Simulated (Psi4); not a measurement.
# ClF (chlorine monofluoride): SVWN5/cc-pVTZ

Aim: the energy change on altering one bond length of ClF (chlorine monofluoride) at SVWN5/cc-pVTZ, from 2 runs. 

The results are computed with Psi4 1.11.

2 further runs of the same task are left out: 1 that didn't finish, 1 set aside as unsound or not needed.

**The experiment to reproduce.**

From NIST CCCBDB, for the gas: dipole moment 0.88 D.

The results are compared with them further down.

## Step 1: The system as given

The species is ClF (2 atoms), meant as a singlet with charge 0. SMILES: `FCl`. The coordinates come from a PBE0-D4/def2-TZVP relaxation.

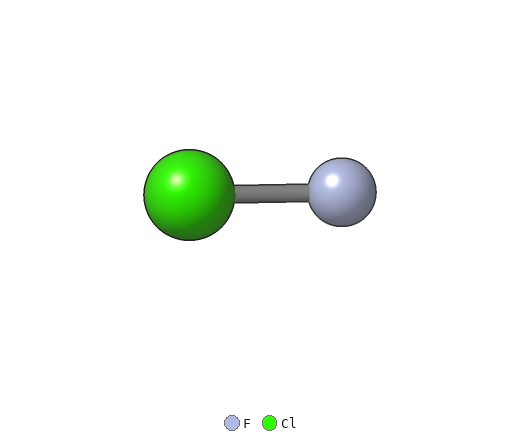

Viewed from a chosen angle; fluorine light blue, chlorine green.

## Step 2: Energy and gradient at SVWN5/cc-pVTZ

Contents of run.py:

```python
import psi4

psi4.set_memory(1600000000)
psi4.set_num_threads(1)
psi4.core.set_output_file('run.log', False)

molecule = psi4.geometry("""
0 1
F      0.000000     0.000000     0.031290
Cl     0.000000     0.000000     1.650960
units angstrom
symmetry c1
""")

options = {'basis': 'cc-pVTZ', 'puream': True, 'e_convergence': 1e-09, 'd_convergence': 1e-08, 'scf_type': 'pk', 'dft_radial_points': 99, 'dft_spherical_points': 590}
psi4.set_options(options)

e_tot, wfn = psi4.gradient("scf", dft_functional={"name": "SVWN5", "x_functionals": {"LDA_X": {}}, "c_functionals": {"LDA_C_VWN": {}}}, return_wfn=True)
psi4.oeprop(wfn, "LOWDIN_CHARGES", "QUADRUPOLE", "DIPOLE")
print('gradient / Eh bohr^-1')
print(e_tot.np.round(6))
print(f'energy = {wfn.energy():.10f} Eh')
for k, v in sorted(psi4.core.scalar_variables().items()):
    print(f'{k:45s} {v:18.10f}')
```

Run with:

```console
$ python run.py
```

run.log:

```text
[...]
  Running in c1 symmetry.
[...]
  Nuclear repulsion =   49.988030421326577
[...]
  Multiplicity = 1
[...]
  Nalpha       = 13
  Nbeta        = 13
[...]
    Number of basis functions: 64
[...]
   @RKS iter   1:  -557.88409995539860   -6.23553e-02   4.45477e-03 DIIS/ADIIS
[...]
   @RKS iter  10:  -557.90690661861026   -4.54747e-13   7.86439e-10 DIIS
[...]
    Orbital Energies [Eh]
    ---------------------
    Doubly Occupied:
       1A   -100.420172     2A    -24.146159     3A     -9.220911
       4A     -7.089988     5A     -7.067951     6A     -7.067951
       7A     -1.142555     8A     -0.762703     9A     -0.503732
      10A     -0.434041    11A     -0.434041    12A     -0.287369
      13A     -0.287369
[...]
  @RKS Final Energy:  -557.90690661861026
   => Energetics <=
    Nuclear Repulsion Energy =             49.9880304213265774
    One-Electron Energy =                -873.2975238688977697
    Two-Electron Energy =                 301.8757940029591964
    DFT Exchange-Correlation Energy =     -36.4732071739982828
    Empirical Dispersion Energy =           0.0000000000000000
    VV10 Nonlocal Energy =                  0.0000000000000000
    Total Energy =                       -557.9069066186102646
[...]
  -Total Gradient:
     Atom            X                  Y                   Z
    ------   -----------------  -----------------  -----------------
       1       -0.000000000000     0.000000000000     0.006632266264
       2        0.000000000000     0.000000000000    -0.006628320856
[...]
 Multipole Moments:
 ------------------------------------------------------------------------------------
     Multipole            Electronic (a.u.)      Nuclear  (a.u.)        Total (a.u.)
 ------------------------------------------------------------------------------------
 L = 1.  Multiply by 2.5417464519 to convert [e a0] to [Debye]
 Dipole X            :          0.0000000            0.0000000            0.0000000
 Dipole Y            :          0.0000000            0.0000000            0.0000000
 Dipole Z            :         -0.1404142            0.4680760            0.3276618
 Magnitude           :                                                    0.3276618
 L = 2.  Multiply by 1.3450342976 to convert [e a0^2] to [Debye ang]
 Quadrupole XX       :        -12.9766808            0.0000000          -12.9766808
 Quadrupole XY       :          0.0000000            0.0000000            0.0000000
[...]
```

Standard output:

```text
gradient / Eh bohr^-1
[[-0.        0.        0.006632]
 [ 0.        0.       -0.006628]]
energy = -557.9069066186 Eh
CURRENT ENERGY                                   -557.9069066186
CURRENT REFERENCE ENERGY                         -557.9069066186
DD SOLVATION ENERGY                                 0.0000000000
DFT FUNCTIONAL TOTAL ENERGY                      -557.9069066186
DFT TOTAL ENERGY                                 -557.9069066186
DFT VV10 ENERGY                                     0.0000000000
DFT XC ENERGY                                     -36.4732071740
GRID ELECTRONS ALPHA                               13.0000001233
GRID ELECTRONS BETA                                13.0000001233
GRID ELECTRONS TOTAL                               26.0000002465
NUCLEAR REPULSION ENERGY                           49.9880304213
ONE-ELECTRON ENERGY                              -873.2975238689
PCM POLARIZATION ENERGY                             0.0000000000
PE ENERGY                                           0.0000000000
SCF ITERATION ENERGY                             -557.9069066186
SCF ITERATIONS                                     10.0000000000
SCF TOTAL ENERGY                                 -557.9069066186
TWO-ELECTRON ENERGY                               301.8757940030
XC GRID RADIAL POINTS                              99.0000000000
XC GRID SPHERICAL POINTS                          590.0000000000
XC GRID TOTAL POINTS                           109293.0000000000
```

Wall time 11 s (1 thread of AMD EPYC 7R43 (Zen 3), shared host); peak memory 0.48 GiB.

## Step 3: The distorted shape: the energy at SVWN5/cc-pVTZ

Contents of job.inp:

```
memory 1.6 GB

molecule {
  0 1
  F
  Cl 1 R2

  R2 = 2.1056
  symmetry c1
}

set globals {
  basis cc-pVTZ
  puream true
  e_convergence 1e-09
  d_convergence 1e-08
  scf_type pk
  dft_radial_points 99
  dft_spherical_points 590
}

energy_value, wavefunction = energy('scf', dft_functional={"name": "SVWN5", "x_functionals": {"LDA_X": {}}, "c_functionals": {"LDA_C_VWN": {}}}, return_wfn=True)
oeprop(wavefunction, 'MAYER_INDICES', 'LOWDIN_CHARGES', 'WIBERG_LOWDIN_INDICES')
```

Run with:

```console
$ psi4 -i job.inp -o job.out -n 1
```

job.out:

```text
[...]
  Running in c1 symmetry.
[...]
  Nuclear repulsion =   38.451801497202702
[...]
  Multiplicity = 1
[...]
  Nalpha       = 13
  Nbeta        = 13
[...]
    Number of basis functions: 64
[...]
   @RKS iter   1:  -557.80117716595225   -2.76311e-01   5.64792e-03 ADIIS/DIIS
[...]
   @RKS iter  11:  -557.85017806480175   -6.48015e-12   6.91863e-09 DIIS
[...]
    Orbital Energies [Eh]
    ---------------------
    Doubly Occupied:
       1A   -100.444426     2A    -24.134450     3A     -9.242502
       4A     -7.112472     5A     -7.089819     6A     -7.089819
       7A     -1.050161     8A     -0.787927     9A     -0.450544
      10A     -0.372655    11A     -0.372655    12A     -0.324562
      13A     -0.324562
[...]
  @RKS Final Energy:  -557.85017806480175
   => Energetics <=
    Nuclear Repulsion Energy =             38.4518014972027018
    One-Electron Energy =                -850.3504055623773183
    Two-Electron Energy =                 290.3721133798013625
    DFT Exchange-Correlation Energy =     -36.3236873794285273
    Empirical Dispersion Energy =           0.0000000000000000
    VV10 Nonlocal Energy =                  0.0000000000000000
    Total Energy =                       -557.8501780648017530
[...]
 Multipole Moments:
 ------------------------------------------------------------------------------------
     Multipole            Electronic (a.u.)      Nuclear  (a.u.)        Total (a.u.)
 ------------------------------------------------------------------------------------
 L = 1.  Multiply by 2.5417464519 to convert [e a0] to [Debye]
 Dipole X            :          0.0000000            0.0000000            0.0000000
 Dipole Y            :          0.0000000            0.0000000            0.0000000
 Dipole Z            :          0.0531177            0.6085072            0.6616249
 Magnitude           :                                                    0.6616249
[...]
```

It took 6.3 s on 1 thread of AMD EPYC 7R43 (Zen 3), shared host; peak memory 0.48 GiB.

## Step 4: What came out

Level: SVWN5/cc-pVTZ.

```
                                                          quantity          value
                                         first shape: total energy  -557.90691 Eh
                                        first shape: dipole moment         0.83 D
                                          first shape: HOMO energy       -7.82 eV
                                          first shape: LUMO energy       -4.39 eV
                                        first shape: HOMO–LUMO gap        3.43 eV
                             first shape: largest force on an atom     0.341 eV/Å
                                     distorted shape: total energy  -557.85018 Eh
                                    distorted shape: dipole moment         1.68 D
                                      distorted shape: HOMO energy       -8.83 eV
                                      distorted shape: LUMO energy       -8.05 eV
                                    distorted shape: HOMO–LUMO gap        0.78 eV
energy change with the F1–Cl2 bond stretched from 1.620 to 2.106 Å       1.544 eV
```

What this shows: With the F1–Cl2 bond stretched from 1.620 to 2.106 Å the energy rises by 1.54 eV (36 kcal/mol). The first shape isn't relaxed at this level, so the change isn't measured from a minimum. The largest force (first shape) is 0.34 eV/Å: the shape isn't a stationary point for this species at this level. Experiment gives 0.88 D for the dipole moment (NIST CCCBDB), so the computed value is 0.05 D (5 %) too low.
